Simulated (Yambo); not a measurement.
# Optical absorption of Mg₂Si with and without excitons

Mg₂Si in the cubic space group Fm3̄m, a = 6.350 Å. Yambo solved the Bethe–Salpeter equation on PBE bands, whose empty ones were raised by 0.50 eV, with 3 filled and 4 empty bands. The dashed curve leaves the interaction of electron and hole out. All lines were widened by a Gaussian of 0.43 eV.

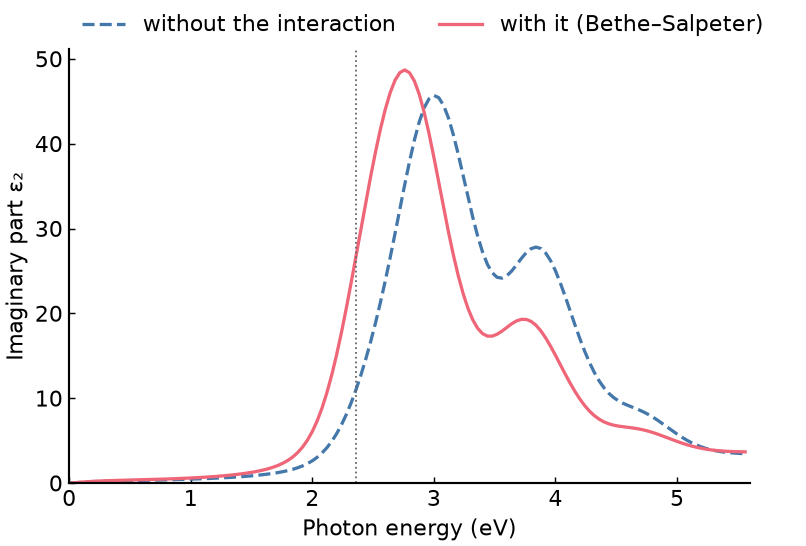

The dotted line marks the smallest vertical gap on the mesh, 2.36 eV. The tallest peak lies at 2.8 eV with the interaction and at 3.0 eV without.

On a mesh of 10 × 10 × 10 k-points a binding energy isn't settled, but the trend is clear. All energies rest on the gap that was put in, which can be off by over 1 eV. Only the bands nearest the gap take part, so both curves lack strength, most of all at high energy.

Unless a measurement is named, the values are calculated.

Cost of the run (Yambo, BSE, from stored screening, PBE, Mg2Si, 3 atoms, k-mesh 10×10×10, cutoff 76 Ry, 4 empty bands): 4.4 min of wall time on 4 MPI ranks of Arm Neoverse V1, shared host. The earlier runs whose files it reads are not counted.
